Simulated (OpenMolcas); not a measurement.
# Run report: I⁶⁺, multiconfigurational calculation

System: I⁶⁺.
Method: state-averaged CASSCF, active space 1 electron in the shells 5s 5p, basis ANO-R1, X2C scalar Hamiltonian, spin-orbit coupling by RASSI with atomic mean-field integrals (OpenMolcas).

Results in brief:

```tsv
quantity	value
outcome	converged
lowest level	5s ²S₁/₂
first excited level	5p ²P°₁/₂, 95,132 cm⁻¹ (measured: 104,960)
energy of the lowest spin-free term	−7104.67795 hartree
energy of the lowest spin-orbit level	−7104.67795 hartree
largest spread among components of a term	0.0 cm⁻¹
hardware	1 CPU thread, shared host
wall time	5.8 s
```

Remarks:

Caveats: small basis contracted for the neutral atom, rough for a high charge.

Input file:
```
&GATEWAY
Coord
1

I 0.0 0.0 0.0
Basis=ANO-R1
Group=XYZ
NoMove
AngMom=0.0 0.0 0.0
AMFI
&SEWARD
&RASSCF
FileOrb=start.orb
Symmetry=1
Spin=2
nActEl=1 0 0
Inactive=14 9
Ras2=1 3
CIRoot=1 1 1
SDav=1
CIMx=300
Iter=120 100
PrWF=0.3
OrbListing=Nothing
MaxOrb=0
Atom
>>> COPY $Project.JobIph JOB001
&RASSCF
FileOrb=start.orb
Symmetry=2
Spin=2
nActEl=1 0 0
Inactive=14 9
Ras2=1 3
CIRoot=3 3 1
SDav=3
CIMx=300
Iter=120 100
PrWF=0.3
OrbListing=Nothing
MaxOrb=0
Atom
>>> COPY $Project.JobIph JOB002
&RASSI
NrOfJobIphs=2 1 3
1
1 2 3
IphNames
JOB001
JOB002
EJob
SpinOrbit
DIPRint=1.0
SOCoupling=1000.0
Subsets=2
MEES
Property=10
'ANGMOM' 1 'ANGMOM' 2 'ANGMOM' 3 'MLTPL  1' 1 'MLTPL  1' 2 'MLTPL  1' 3
'AMFI' 1 'AMFI' 2 'AMFI' 3 'MLTPL  2' 6
SOProperty=3
'ANGMOM' 1 'ANGMOM' 2 'ANGMOM' 3
```

The file start.orb holds starting orbitals from an earlier step. A driver script formed the levels outside the program, from RASSI's spin-orbit matrix and the active-space energies, averaged over the components of each term or state.

Run as:
```bash
OMP_NUM_THREADS=1 MOLCAS_MEM=2252 MOLCAS_PROJECT=a pymolcas a.inp > a.log  # once for each step of the input, in one work folder
```

Output (extracts):
```
--- SEWARD ---
Basis set label: I.ANO-R...6S5P3D1F.

      Electronic valence basis set:
      ------------------
      Associated Effective Charge  53.000000 au
      Associated Actual Charge     53.000000 au
      Nuclear Model: Finite nucleus - Gaussian distribution
        Gaussian exponent, Xi/bohr**(-2):  1.84442E+08

      Shell  nPrim  nBasis  Cartesian Spherical Contaminant
         s      23       6        X
         p      18       5        X
         d      12       3                 X
         f       6       1                 X
                  Relativistic X2C integrals
                  Atomic mean-field integrals
--- RASSCF ---
Wave function specifications:
      -----------------------------

      Number of closed shell electrons          46
      Number of electrons in active shells       1
      Max number of holes in RAS1 space          0
      Max nr of electrons in RAS3 space          0
      Number of inactive orbitals               23
      Number of active orbitals                  4
      Number of secondary orbitals              16
      Spin quantum number                      0.5
      State symmetry                             1
Orbital specifications:
      -----------------------

      Symmetry species                           1   2
                                                ag  au
      Frozen orbitals                            0   0
      Inactive orbitals                         14   9
      Active orbitals                            1   3
      RAS1 orbitals                              0   0
      RAS2 orbitals                              1   3
      RAS3 orbitals                              0   0
      Secondary orbitals                         6  10
      Deleted orbitals                           0   0
      Number of basis functions                 21  22
      Number of CSFs                             1
      Number of root(s) required                 1
      Iter CI   SX   CI       RASSCF       Energy    max ROT     max BLB   max BLB  Level Ln srch  Step   QN
          iter iter root      energy       change     param      element    value   shift minimum  type update
 Nr of preliminary CI iterations:   1
 ###############################################################################
 ###############################################################################
 ###                                                                         ###
 ###                                                                         ###
 ###    WARNING: Problems in orbital optimization.                           ###
 ###                                                                         ###
 ###                                                                         ###
 ###############################################################################
 ###############################################################################
  Warning: In symmetry  2, orbital p=  10 has diagonal density matrix element D(p,p) close to zero. D(p,p)=  0.000000E+00
  Warning: In symmetry  2, orbital p=  11 has diagonal density matrix element D(p,p) close to zero. D(p,p)=  0.000000E+00
        ...
  Warning: In symmetry  2, orbital p=  10 has diagonal density matrix element D(p,p) close to zero. D(p,p)=  0.000000E+00
  Warning: In symmetry  2, orbital p=  11 has diagonal density matrix element D(p,p) close to zero. D(p,p)=  0.000000E+00
  Warning: In symmetry  2, orbital p=  12 has diagonal density matrix element D(p,p) close to zero. D(p,p)=  0.000000E+00
        4   1    1    1  -104.67794665   -1.09E-11   0.00E+00    9  11 2  6.07E-09   0.50   0.00    SX    NO
      Convergence after  4 iterations
        5   1    1    1  -104.67794665    7.28E-12   0.00E+00    9  11 2  6.07E-09   0.50   0.00    SX    NO
      Natural orbitals and occupation numbers for root  1
      sym 1:   1.000000
      sym 2:   0.000000   0.000000   0.000000
::    RASSCF root number  1 Total energy:  -7104.67794665
--- RASSCF ---
Wave function specifications:
      -----------------------------

      Number of closed shell electrons          46
      Number of electrons in active shells       1
      Max number of holes in RAS1 space          0
      Max nr of electrons in RAS3 space          0
      Number of inactive orbitals               23
      Number of active orbitals                  4
      Number of secondary orbitals              16
      Spin quantum number                      0.5
      State symmetry                             2
Orbital specifications:
      -----------------------

      Symmetry species                           1   2
                                                ag  au
      Frozen orbitals                            0   0
      Inactive orbitals                         14   9
      Active orbitals                            1   3
      RAS1 orbitals                              0   0
      RAS2 orbitals                              1   3
      RAS3 orbitals                              0   0
      Secondary orbitals                         6  10
      Deleted orbitals                           0   0
      Number of basis functions                 21  22
      Number of CSFs                             3
      Number of root(s) required                 3
      Iter CI   SX   CI       RASSCF       Energy    max ROT     max BLB   max BLB  Level Ln srch  Step   QN
          iter iter root      energy       change     param      element    value   shift minimum  type update
 Nr of preliminary CI iterations:   1
 ###############################################################################
 ###############################################################################
 ###                                                                         ###
 ###                                                                         ###
 ###    WARNING: Problems in orbital optimization.                           ###
 ###                                                                         ###
 ###                                                                         ###
 ###############################################################################
 ###############################################################################
  Warning: In symmetry  1, orbital p=  15 has diagonal density matrix element D(p,p) close to zero. D(p,p)=  0.000000E+00
      Total energies have been shifted. Add                -7000.00 au
        ...
 ###############################################################################
 ###############################################################################
  Warning: In symmetry  1, orbital p=  15 has diagonal density matrix element D(p,p) close to zero. D(p,p)=  0.000000E+00
        4   1    1    0  -104.20322790    0.00E+00   0.00E+00    9  15 1  3.18E-08   0.50   0.00    SX    NO
      Convergence after  4 iterations
        5   1    1    0  -104.20322790   -5.46E-12   0.00E+00    9  15 1  3.18E-08   0.50   0.00    SX    NO
      Natural orbitals and occupation numbers for root  1
      sym 1:   0.000000
      sym 2:   1.000000   0.000000   0.000000
      Natural orbitals and occupation numbers for root  2
      sym 1:   0.000000
      sym 2:   0.000000   1.000000   0.000000
      Natural orbitals and occupation numbers for root  3
      sym 1:   0.000000
      sym 2:   0.000000   0.000000   1.000000
::    RASSCF root number  1 Total energy:  -7104.20322790
::    RASSCF root number  2 Total energy:  -7104.20322790
::    RASSCF root number  3 Total energy:  -7104.20322790
--- RASSI ---
SPIN-FREE ENERGIES:
  (Shifted by EMIN (a.u.) =      -7104.6779466470)

 SF State       Relative EMIN(au)   Rel lowest level(eV)    D:o, cm**(-1)      L_eff

     1             0.0000000000        0.0000000000              0.0000         0.0
     2             0.4747187480       12.9177552112         104188.7222         1.0
     3             0.4747187480       12.9177552112         104188.7222         1.0
     4             0.4747187480       12.9177552112         104188.7222         1.0
     Dipole printing threshold changed to   1.00000000E+00

++ Dipole transition strengths (spin-free states):
   -----------------------------------------------
     for osc. strength at least  1.00000000E+00

  ( Max oscillator strength is only   0.38981306018446754      )
--
Eigenvalues of complex Hamiltonian:
   -----------------------------------
  (Shifted by EMIN (a.u.) =      -7104.6779466470)

 SO State       Relative EMIN(au)   Rel lowest level(eV)    D:o, cm**(-1)     J-value

     1             0.0000000000        0.0000000000              0.0000         0.4
     2             0.0000000000        0.0000000000              0.0000         0.4
     3             0.4334541304       11.7948877626          95132.1855         0.4
     4             0.4334541304       11.7948877626          95132.1855         0.4
     5             0.4953510569       13.4791889355         108716.9906         1.4
     6             0.4953510569       13.4791889355         108716.9906         1.4
     7             0.4953510569       13.4791889355         108716.9906         0.8
     8             0.4953510569       13.4791889355         108716.9906         0.8
Weights of the five most important spin-orbit-free states for each spin-orbit state.

 SO State  Total energy (au)           Spin-free states, spin, and weights
 -------------------------------------------------------------------------------------------------------
    1         0.000000       1 0.5  1.0000    4 0.5  0.0000    3 0.5  0.0000    2 0.5  0.0000
    2         0.000000       1 0.5  1.0000    4 0.5  0.0000    3 0.5  0.0000    2 0.5  0.0000
    3         0.433454       4 0.5  0.3333    3 0.5  0.3333    2 0.5  0.3333    1 0.5  0.0000
    4         0.433454       4 0.5  0.3333    3 0.5  0.3333    2 0.5  0.3333    1 0.5  0.0000
    5         0.495351       4 0.5  0.6667    3 0.5  0.1667    2 0.5  0.1667    1 0.5  0.0000
    6         0.495351       4 0.5  0.6667    3 0.5  0.1667    2 0.5  0.1667    1 0.5  0.0000
    7         0.495351       3 0.5  0.5000    2 0.5  0.5000    4 0.5  0.0000    1 0.5  0.0000
    8         0.495351       3 0.5  0.5000    2 0.5  0.5000    4 0.5  0.0000    1 0.5  0.0000
 -------------------------------------------------------------------------------------------------------
```

Spin-orbit levels, grouped by J and assigned:

| Configuration | Level | E (cm⁻¹) | LS purity (%) | Landé g |
| --- | --- | --- | --- | --- |
| 5s | ²S₁/₂ | 0 | 100 | 2.002 |
| 5p | ²P°₁/₂ | 95,130 | 100 | 0.666 |
| 5p | ²P°₃/₂ | 108,700 | 100 | 1.334 |

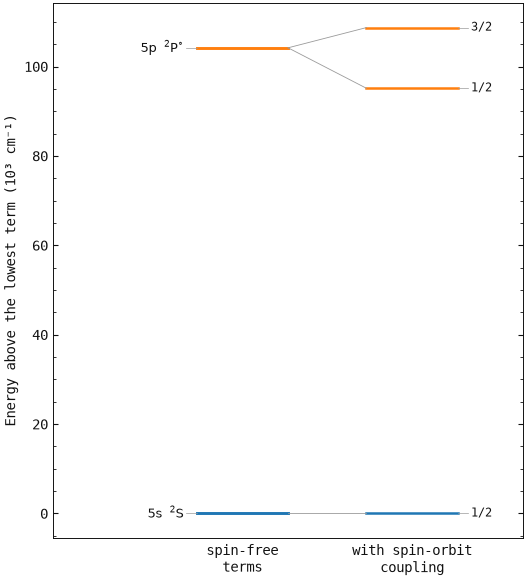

Terms of I⁶⁺ (iodine, Z = 53) without and with spin-orbit coupling; numbers at the right are J. 5s ²S (at 0) gives the one level J = 1/2; 5p ²P° (at 104,000 cm⁻¹) splits over 13,600 cm⁻¹ into J = 1/2, 3/2 from the bottom up (normal). The ground level lies 0 below the lowest term.
